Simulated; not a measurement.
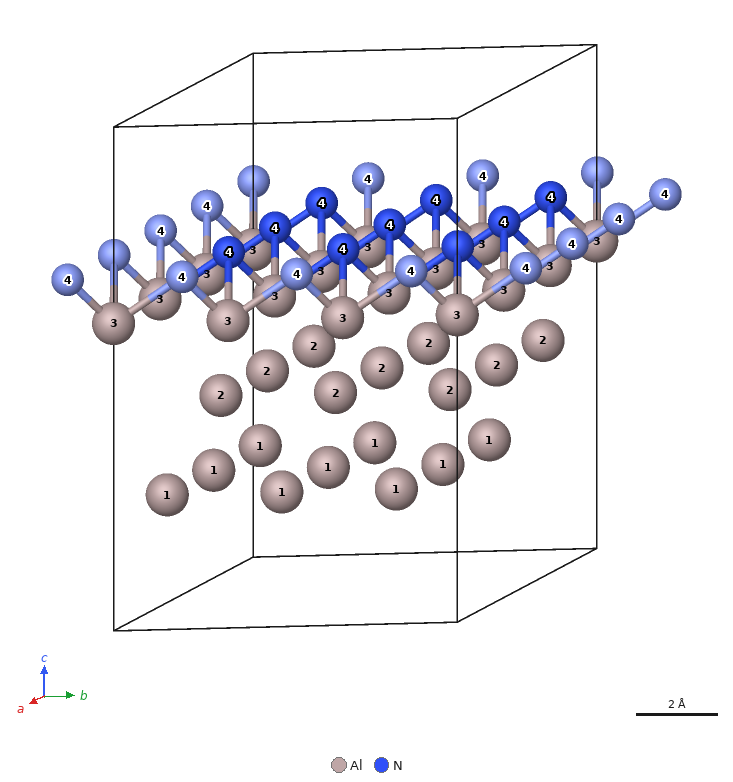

Figure 1. The input geometry (ball-and-stick view of the 3 × 3 repeat of the cell, with the vacuum cut short, seen slightly off an axis; neighbours outside the cell are drawn fainter; atoms are numbered from 1 in the order of the input). An atom can appear more than once, as a periodic image.

**Geometry relaxation of Al3N (part 1 of 2)**

Al3N (slab, 4 atoms in the cell), computed with DFT PBE, scalar-relativistic, plane waves, PAW, PAW set soft_1, no spin polarisation.

The structure derives from an entry of the Crystallography Open Database. The input holds or restrains some coordinates. Forces given for the steps count only the free coordinates. Figures and captions count atoms from 1; the log counts them from 0 in places.

## What the program printed
```
Engine: dft, aarch64-unknown-linux-gnu
Pseudopotentials: kind: paw
Pseudopotential: Al, paw, valence charge 3, recommended cutoff 420 eV (normal), [file]
Pseudopotential: N, paw, valence charge 5, recommended cutoff 420 eV (normal), [file]
Functional definition: PBE
  parameter kappa = 0.804
  parameter beta = 0.06672455060314922
  exchange = pbe_x(kappa = kappa, mu = beta*pi^2/3)
  correlation = pbe_c(beta = beta)
Crystal: 4 atoms, lattice volume = 142.070 Å³
Basis set: ecut = 420 eV, 2791 PW (Γ), exchange–correlation on 40×40×270 points (8 copies of the dense FFT grid, shifted against one another)
Bands: 11, of which v1, the nominal top of the filled ones, is band 7 counted from 1 (6 counted from 0)
Symmetry: 1 space group operations
Space group: P1 (ITA 1), of the structure as read, at distance tolerance 5.2e-5 Å
k-points: 41 of 81 (time reversal used)
Non-local potential: Al, projectors of the file, l = 0: 2, l = 1: 2, l = 2: 1
Non-local potential: N, projectors of the file, l = 0: 2, l = 1: 2, l = 2: 1
PAW form: soft (Blöchl's): semilocal exchange-correlation on the pseudo side does not see the compensation charge
PAW one-centre angular grid: Al, 110 points (default); XC on 64 Gauss nodes
PAW one-centre angular grid: N, 110 points (default); XC on 64 Gauss nodes
Initial density: superposition of atomic densities (neutral atoms: chi_scale 0, normalization atom)
Initial wavefunctions: pseudopotential atomic-orbital guess
Functional: x = pbe(κ = 0.804, μ = 0.2195149727645171), c = pbe(β = 0.06672455060314922)
SCF iter   1: F=—  HF=-1997.647440 eV  |F-HF|=—  |Δ(HF+E_count)|=         —  Δρ=8.17e-2  dr2=5.75e1  ethr=3.10e-3  p=0.000 e·Å  D=3.23e-8 V/Å  ΔV_dip=-0.00 eV  dr2_dipole=2.53e1  V_vac-E_F(+/−)=8.00/8.00 eV  ⟨swp⟩=9.3  Hψ=4230  notcnv=0
efield: sawtooth ramp at fractional position 0.8244 (placed from the atoms, in the widest stretch of the axis that holds none; the zero of the levels goes with the place), width 0.0400; the density the first Hamiltonian is built on has a dipole p = 0.000 e·Å; the dipole correction subtracts the counter field D = 3.23e-8 V/Å, which shifts the + side's vacuum level by -0.00 eV against the − side's; the planar-averaged density in the ramp window peaks in size at 6.4e-7 e/Å³
preconditioner: auto → none  [insulator: Δε(μ)=0.401 eV  Ē_g=8.839 eV  σ=0.100 eV  W_gap=1.00  n_scr=10 (ndim 8)  ℏωp=11.7 eV  f_vac=0.489  D(μ)=0.01/eV (n_scr^D=0)  ε∞_Penn≈2.7]
SCF iter   2: F=—  HF=-2477.411648 eV  |F-HF|=—  |Δ(HF+E_count)|=    4.80e2  Δρ=3.08e-1  dr2=4.05e3  ethr=3.10e-3  p=-3.151 e·Å  D=-4.01e0 V/Å  ΔV_dip=80.67 eV  dr2_dipole=3.74e3  V_vac-E_F(+/−)=71.03/-9.64 eV  ⟨swp⟩=23.2  Hψ=10329  notcnv=0  defer=124  recentre
preconditioner: auto → LDOS  [insulator: Δε(μ)=0.347 eV  Ē_g=8.504 eV  σ=0.100 eV  W_gap=0.76  n_scr=10 (ndim 8)  ℏωp=11.5 eV  f_vac=0.507  D(μ)=1.92/eV (n_scr^D=10)  ε∞_Penn≈2.8  β→1.0]
SCF iter   3: F=—  HF=-1994.787001 eV  |F-HF|=—  |Δ(HF+E_count)|=    4.83e2  Δρ=3.61e-2  dr2=1.14e1  ethr=3.10e-3  p=-0.165 e·Å  D=-2.10e-1 V/Å  ΔV_dip=4.23 eV  dr2_dipole=1.99e0  V_vac-E_F(+/−)=10.26/6.04 eV  ⟨swp⟩=11.1  Hψ=5029  notcnv=0  defer=18
SCF iter   4: F=—  HF=-1994.368323 eV  |F-HF|=—  |Δ(HF+E_count)|=   4.19e-1  Δρ=2.42e-2  dr2=4.70e0  ethr=3.10e-3  p=-0.093 e·Å  D=-1.18e-1 V/Å  ΔV_dip=2.37 eV  dr2_dipole=6.13e-1  V_vac-E_F(+/−)=9.72/7.34 eV  ⟨swp⟩=3.6  Hψ=1215  notcnv=0  defer=9
SCF iter   5: F=—  HF=-1993.980480 eV  |F-HF|=—  |Δ(HF+E_count)|=   3.88e-1  Δρ=5.24e-3  dr2=3.03e-1  ethr=3.10e-3  p=-0.103 e·Å  D=-1.31e-1 V/Å  ΔV_dip=2.64 eV  dr2_dipole=2.65e-2  V_vac-E_F(+/−)=8.78/6.13 eV  ⟨swp⟩=4.3  Hψ=1328  notcnv=0  defer=12
SCF iter   6: F=—  HF=-1993.946972 eV  |F-HF|=—  |Δ(HF+E_count)|=   3.35e-2  Δρ=4.34e-3  dr2=1.12e-1  ethr=2.16e-3  p=-0.139 e·Å  D=-1.77e-1 V/Å  ΔV_dip=3.55 eV  dr2_dipole=4.90e-2  V_vac-E_F(+/−)=8.30/4.74 eV  ⟨swp⟩=2.8  Hψ=597  notcnv=0  defer=12
SCF iter   7: F=—  HF=-1993.945546 eV  |F-HF|=—  |Δ(HF+E_count)|=   1.43e-3  Δρ=2.27e-3  dr2=5.99e-2  ethr=8.02e-4  p=-0.155 e·Å  D=-1.98e-1 V/Å  ΔV_dip=3.98 eV  dr2_dipole=2.20e-2  V_vac-E_F(+/−)=8.20/4.22 eV  ⟨swp⟩=2.3  Hψ=623  notcnv=0  defer=11
SCF iter   8: F=—  HF=-1993.944572 eV  |F-HF|=—  |Δ(HF+E_count)|=   9.75e-4  Δρ=1.07e-3  dr2=9.20e-3  ethr=4.28e-4  p=-0.161 e·Å  D=-2.05e-1 V/Å  ΔV_dip=4.12 eV  dr2_dipole=4.17e-3  V_vac-E_F(+/−)=8.14/4.01 eV  ⟨swp⟩=1.6  Hψ=657  notcnv=0  defer=6
SCF iter   9: F=—  HF=-1993.944229 eV  |F-HF|=—  |Δ(HF+E_count)|=   3.42e-4  Δρ=5.43e-4  dr2=9.67e-4  ethr=6.57e-5  p=-0.165 e·Å  D=-2.10e-1 V/Å  ΔV_dip=4.22 eV  dr2_dipole=2.96e-8  V_vac-E_F(+/−)=8.09/3.87 eV  ⟨swp⟩=2.4  Hψ=632  notcnv=0  defer=7
SCF iter  10: F=—  HF=-1993.944236 eV  |F-HF|=—  |Δ(HF+E_count)|=   6.42e-6  Δρ=2.10e-4  dr2=9.63e-4  ethr=6.90e-6  p=-0.161 e·Å  D=-2.05e-1 V/Å  ΔV_dip=4.13 eV  dr2_dipole=6.02e-4  V_vac-E_F(+/−)=8.07/3.94 eV  ⟨swp⟩=2.0  Hψ=673  notcnv=0  defer=6
SCF iter  11: F=—  HF=-1993.944234 eV  |F-HF|=—  |Δ(HF+E_count)|=   1.50e-6  Δρ=1.24e-4  dr2=3.07e-4  ethr=6.88e-6  p=-0.160 e·Å  D=-2.04e-1 V/Å  ΔV_dip=4.11 eV  dr2_dipole=2.07e-4  V_vac-E_F(+/−)=8.07/3.97 eV  ⟨swp⟩=1.0  Hψ=463  notcnv=0  defer=6
SCF iter  12: F=—  HF=-1993.944249 eV  |F-HF|=—  |Δ(HF+E_count)|=   1.44e-5  Δρ=7.18e-5  dr2=8.02e-5  ethr=2.20e-6  p=-0.159 e·Å  D=-2.03e-1 V/Å  ΔV_dip=4.07 eV  dr2_dipole=4.41e-5  V_vac-E_F(+/−)=8.07/3.99 eV  ⟨swp⟩=1.2  Hψ=466  notcnv=0  defer=6
SCF iter  13: F=-1993.944252 eV  HF=-1993.944253 eV  |F-HF|=1.04e-6  |Δ(HF+E_count)|=   4.06e-6  Δρ=2.02e-5  dr2=1.37e-6  ethr=1.12e-7  p=-0.159 e·Å  D=-2.02e-1 V/Å  ΔV_dip=4.06 eV  dr2_dipole=3.37e-7  V_vac-E_F(+/−)=8.06/4.00 eV  ⟨swp⟩=13.2  Hψ=5387  notcnv=0
SCF 1 converged in 13 iterations: F = -1993.944252 eV  dr2 = 1.37e-6
  greatest PAW one-centre occupation: 0.840 electrons in one spin orbital (limit 2), on the N atom at site 3 (counted from 0), in its partial waves of l = 0
relax step   1: F+E_penalty+E_count = -1993.94425171 eV  Δ(F+E_penalty+E_count) = +0.000e0 eV  max|allowed force component| = 1.848e0 eV/Å  Δτ_max = 0.0000 Å  (13 SCF iters, dr2 threshold 1.56e-5 eV, accepted)
Initial density: handed on by an earlier stage of this run
Initial wavefunctions: those handed on with the density
SCF iter   1: F=—  HF=-1994.086427 eV  |F-HF|=—  |Δ(HF+E_count)|=         —  Δρ=1.43e-2  dr2=1.97e0  ethr=3.10e-3  p=-0.159 e·Å  D=-2.02e-1 V/Å  ΔV_dip=4.06 eV  dr2_dipole=7.22e-1  V_vac-E_F(+/−)=8.18/4.12 eV  ⟨swp⟩=3.3  Hψ=1579  notcnv=0  defer=6
efield: sawtooth ramp at fractional position 0.8244 (handed on by an earlier solve), width 0.0400; the density the first Hamiltonian is built on has a dipole p = -0.159 e·Å; the dipole correction subtracts the counter field D = -2.02e-1 V/Å, which shifts the + side's vacuum level by +4.06 eV against the − side's; the planar-averaged density in the ramp window peaks in size at 1.9e-6 e/Å³
preconditioner: auto → LDOS  [metal: Δε(μ)=0.016 eV  Ē_g=7.498 eV  σ=0.100 eV  W_gap=0.09  n_scr=10 (ndim 8)  ℏωp=11.7 eV  f_vac=0.514  D(μ)=2.77/eV (n_scr^D=12)  β→1.0]
SCF iter   2: F=—  HF=-1994.049688 eV  |F-HF|=—  |Δ(HF+E_count)|=   3.67e-2  Δρ=6.67e-3  dr2=3.56e-1  ethr=3.10e-3  p=-0.162 e·Å  D=-2.06e-1 V/Å  ΔV_dip=4.14 eV  dr2_dipole=1.19e-1  V_vac-E_F(+/−)=8.08/3.94 eV  ⟨swp⟩=1.2  Hψ=811  notcnv=0  defer=3
SCF iter   3: F=—  HF=-1994.041166 eV  |F-HF|=—  |Δ(HF+E_count)|=   8.52e-3  Δρ=1.31e-3  dr2=5.22e-3  ethr=2.54e-3  p=-0.160 e·Å  D=-2.04e-1 V/Å  ΔV_dip=4.10 eV  dr2_dipole=1.08e-3  V_vac-E_F(+/−)=8.11/4.01 eV  ⟨swp⟩=1.2  Hψ=466  notcnv=0  defer=3
SCF iter   4: F=—  HF=-1994.039615 eV  |F-HF|=—  |Δ(HF+E_count)|=   1.55e-3  Δρ=3.38e-4  dr2=4.34e-4  ethr=3.73e-5  p=-0.158 e·Å  D=-2.02e-1 V/Å  ΔV_dip=4.05 eV  dr2_dipole=1.18e-4  V_vac-E_F(+/−)=8.06/4.01 eV  ⟨swp⟩=2.0  Hψ=769  notcnv=0  defer=3
SCF iter   5: F=—  HF=-1994.039661 eV  |F-HF|=—  |Δ(HF+E_count)|=   4.58e-5  Δρ=1.11e-4  dr2=2.28e-5  ethr=7.14e-7  p=-0.158 e·Å  D=-2.02e-1 V/Å  ΔV_dip=4.06 eV  dr2_dipole=4.07e-7  V_vac-E_F(+/−)=8.06/4.00 eV  ⟨swp⟩=8.5  Hψ=3252  notcnv=0
SCF iter   6: F=-1994.039668 eV  HF=-1994.039677 eV  |F-HF|=8.77e-6  |Δ(HF+E_count)|=   1.61e-5  Δρ=6.58e-5  dr2=1.08e-5  ethr=1.63e-7  p=-0.159 e·Å  D=-2.02e-1 V/Å  ΔV_dip=4.06 eV  dr2_dipole=1.88e-6  V_vac-E_F(+/−)=8.06/4.01 eV  ⟨swp⟩=6.8  Hψ=2288  notcnv=0
SCF 2 converged in 6 iterations: F = -1994.039668 eV  dr2 = 1.08e-5
  greatest PAW one-centre occupation: 0.839 electrons in one spin orbital (limit 2), on the N atom at site 3 (counted from 0), in its partial waves of l = 0
relax step   2: F+E_penalty+E_count = -1994.03966792 eV  Δ(F+E_penalty+E_count) = -9.542e-2 eV  max|allowed force component| = 1.399e0 eV/Å  Δτ_max = 0.0586 Å  (6 SCF iters, dr2 threshold 1.00e-4 eV, accepted)
SCF iter   1: F=—  HF=-1994.248322 eV  |F-HF|=—  |Δ(HF+E_count)|=         —  Δρ=1.97e-2  dr2=3.27e0  ethr=3.10e-3  p=-0.159 e·Å  D=-2.02e-1 V/Å  ΔV_dip=4.06 eV  dr2_dipole=1.13e0  V_vac-E_F(+/−)=8.25/4.19 eV  ⟨swp⟩=3.1  Hψ=1868  notcnv=0  defer=5
efield: sawtooth ramp at fractional position 0.8244 (handed on by an earlier solve), width 0.0400; the density the first Hamiltonian is built on has a dipole p = -0.159 e·Å; the dipole correction subtracts the counter field D = -2.02e-1 V/Å, which shifts the + side's vacuum level by +4.06 eV against the − side's; the planar-averaged density in the ramp window peaks in size at 8.7e-7 e/Å³
preconditioner: auto → LDOS  [metal: Δε(μ)=0.039 eV  Ē_g=7.661 eV  σ=0.100 eV  W_gap=0.21  n_scr=10 (ndim 8)  ℏωp=11.7 eV  f_vac=0.518  D(μ)=1.80/eV (n_scr^D=8)  β→1.0]
SCF iter   2: F=—  HF=-1994.165318 eV  |F-HF|=—  |Δ(HF+E_count)|=   8.30e-2  Δρ=1.15e-2  dr2=1.32e0  ethr=3.10e-3  p=-0.160 e·Å  D=-2.04e-1 V/Å  ΔV_dip=4.09 eV  dr2_dipole=4.22e-1  V_vac-E_F(+/−)=8.10/4.01 eV  ⟨swp⟩=2.4  Hψ=1103  notcnv=0  defer=2
SCF iter   3: F=—  HF=-1994.131804 eV  |F-HF|=—  |Δ(HF+E_count)|=   3.35e-2  Δρ=2.87e-3  dr2=5.57e-2  ethr=3.10e-3  p=-0.158 e·Å  D=-2.02e-1 V/Å  ΔV_dip=4.06 eV  dr2_dipole=1.69e-2  V_vac-E_F(+/−)=8.12/4.06 eV  ⟨swp⟩=1.2  Hψ=513  notcnv=0  defer=3
SCF iter   4: F=—  HF=-1994.130970 eV  |F-HF|=—  |Δ(HF+E_count)|=   8.34e-4  Δρ=7.60e-4  dr2=7.03e-4  ethr=3.98e-4  p=-0.158 e·Å  D=-2.01e-1 V/Å  ΔV_dip=4.03 eV  dr2_dipole=3.37e-7  V_vac-E_F(+/−)=8.09/4.05 eV  ⟨swp⟩=1.5  Hψ=801  notcnv=0  defer=4
SCF iter   5: F=—  HF=-1994.130873 eV  |F-HF|=—  |Δ(HF+E_count)|=   9.72e-5  Δρ=2.35e-4  dr2=2.09e-4  ethr=5.02e-6  p=-0.157 e·Å  D=-2.00e-1 V/Å  ΔV_dip=4.02 eV  dr2_dipole=6.67e-5  V_vac-E_F(+/−)=8.08/4.05 eV  ⟨swp⟩=2.5  Hψ=745  notcnv=0  defer=4
SCF iter   6: F=—  HF=-1994.130909 eV  |F-HF|=—  |Δ(HF+E_count)|=   3.58e-5  Δρ=1.15e-4  dr2=3.53e-5  ethr=7.14e-7  p=-0.157 e·Å  D=-2.00e-1 V/Å  ΔV_dip=4.01 eV  dr2_dipole=1.27e-6  V_vac-E_F(+/−)=8.07/4.05 eV  ⟨swp⟩=7.4  Hψ=2921  notcnv=0
SCF iter   7: F=-1994.130905 eV  HF=-1994.130913 eV  |F-HF|=8.23e-6  |Δ(HF+E_count)|=   3.77e-6  Δρ=6.26e-5  dr2=1.03e-5  ethr=2.52e-7  p=-0.157 e·Å  D=-1.99e-1 V/Å  ΔV_dip=4.01 eV  dr2_dipole=1.05e-6  V_vac-E_F(+/−)=8.06/4.05 eV  ⟨swp⟩=6.4  Hψ=2274  notcnv=0
SCF 3 converged in 7 iterations: F = -1994.130905 eV  dr2 = 1.03e-5
  greatest PAW one-centre occupation: 0.838 electrons in one spin orbital (limit 2), on the N atom at site 3 (counted from 0), in its partial waves of l = 0
relax step   3: F+E_penalty+E_count = -1994.13090468 eV  Δ(F+E_penalty+E_count) = -9.124e-2 eV  max|allowed force component| = 3.963e-1 eV/Å  Δτ_max = 0.0991 Å  (7 SCF iters, dr2 threshold 1.00e-4 eV, accepted)
```

Cost: a run of the PBE relaxation behind this (4 atoms in its input) took 54 s (wall time) on one thread of Arm Neoverse V1, with a peak memory of 0.36 GiB. Launch command: `dft run input.yaml --threads 1 --pin off --max-ram 3072MiB --backend cpu --events-out ev --progress --plain --runs-dir out`. The host was shared, so the time is rough. The program was a development build.
